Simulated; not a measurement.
# Single-point calculation of CH5AlBF

The run: single-point calculation of CH5AlBF. Method and program: RKS PBE-D4/def2-TZVPP.

The geometry comes from this level: PBE0-D4/def2-TZVP.

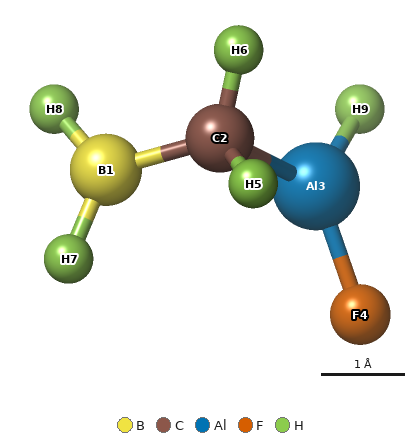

*The structure (ball-and-stick view, seen at a tilt; atoms are numbered from 1 in the order of the input). Sticks mark near contacts.*

Summary

| quantity | value |
| --- | --- |
| outcome | converged |
| total energy | −11103.2818 eV |
| mean-field energy | −11103.1412 eV |
| dispersion energy | −0.1406 eV |
| SCF solution under orbital rotations | stable |
| hardware | 2 threads of Arm Neoverse V2, 23 GiB of memory available, shared host |
| wall time | 2.2 s (CPU time 4.2 s) |
| peak memory | 0.21 GiB |

The input
```yaml
crystal:
  periodic: [false, false, false]
  atoms:
    - {symbol: B, position_ang: [0.907251, 0.849367, -0.676217]}
    - {symbol: C, position_ang: [-0.370598, 0.696007, 0.118814]}
    - {symbol: Al, position_ang: [-0.442285, -1.229140, 0.507502]}
    - {symbol: F, position_ang: [-1.145638, -2.210462, -0.614471]}
    - {symbol: H, position_ang: [-1.311073, 0.863320, -0.415428]}
    - {symbol: H, position_ang: [-0.374961, 1.117074, 1.129963]}
    - {symbol: H, position_ang: [0.903050, 0.742144, -1.869873]}
    - {symbol: H, position_ang: [1.960167, 0.986771, -0.116177]}
    - {symbol: H, position_ang: [0.038022, -1.887524, 1.853189]}
basis:
  gaussian: {orbitals: def2-TZVPP}
hamiltonian: {xc: pbe, dispersion: d4}
```

Run as:
```bash
dft run in.yaml --threads 2 --pin off --events-out ev --progress --plain --max-ram 4352MiB
```

Log
```
Functional definition: PBE
  name "PBE"
  cite "Perdew, Burke & Ernzerhof, Phys. Rev. Lett. 77, 3865 (1996) doi:10.1103/PhysRevLett.77.3865"
  parent pbe
  parameter kappa = 0.804
  parameter beta = 0.06672455060314922
  exchange = pbe_x(kappa = kappa, mu = beta*pi^2/3)
  correlation = pbe_c(beta = beta)
1069 factors; their error is unknown
mean field evaluation 1: about -11090.7148 eV, gradient 7.6e1 eV
mean field evaluation 2: about -11056.0359 eV, gradient 1.4e2 eV
mean field evaluation 4: about -11102.7257 eV, gradient 1.5e1 eV
mean field evaluation 8: about -11103.1565 eV, gradient 2.8e-1 eV
mean field evaluation 16: about -11103.1411 eV, gradient 2.2e-4 eV
mean field -11103.14111833 eV, -408.0329101194 hartree, gradient 4.4e-5 eV, S^2 0.000000; 0 other end points of the search recorded, 0 dependent functions left out
reference -11103.14116668 eV, -408.0329118959 hartree; 19, 19 occupied and 186, 186 virtual orbitals, 1069 factors
Total energy: -11103.28179133 eV, -408.0380797568 hartree
```
